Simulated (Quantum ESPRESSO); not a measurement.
# Structure of BiBrO

BiBrO in the tetragonal space group P4/nmm, a = 3.911 Å and c = 8.269 Å. The picture shows the structure after relaxing cell and atoms with PBEsol in Quantum ESPRESSO.

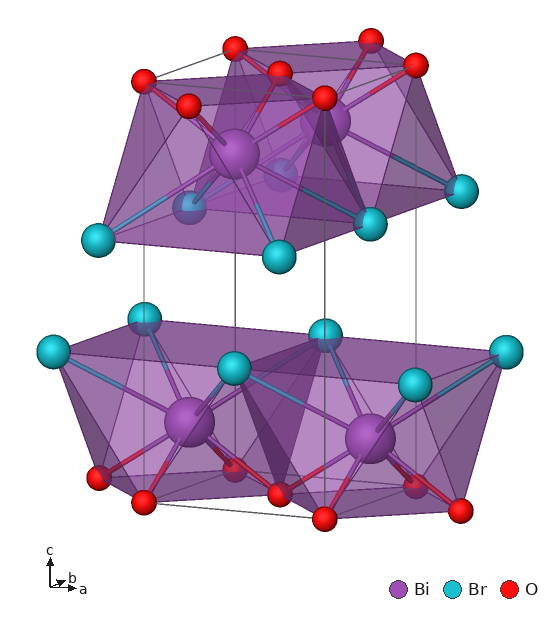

The Bi atoms sit inside the shaded polyhedra. The frame is the conventional cell. Atoms beyond the cell are drawn where they complete the neighbours of those inside.

Around each Bi lie four O and four Br, at the corners of a distorted square antiprism, four at 2.32 Å and four at 3.17 Å. Each Br is bound to four Bi. Each O is bound to four Bi. The bonds drawn link the atoms into layers; none run from one layer to the next.

The conventional cell holds 2 formula units in 126.5 Å³, which makes a density of 8.00 g/cm³.

Run time: 12 min on 4 MPI ranks of Arm Neoverse V1, shared host (Quantum ESPRESSO's pw.x, cell relaxation, PBEsol, BiBrO, 6 atoms, k-mesh 6×6×4, cutoff 1142.9 eV).

[This study's Quantum ESPRESSO runs used version 7.5.]
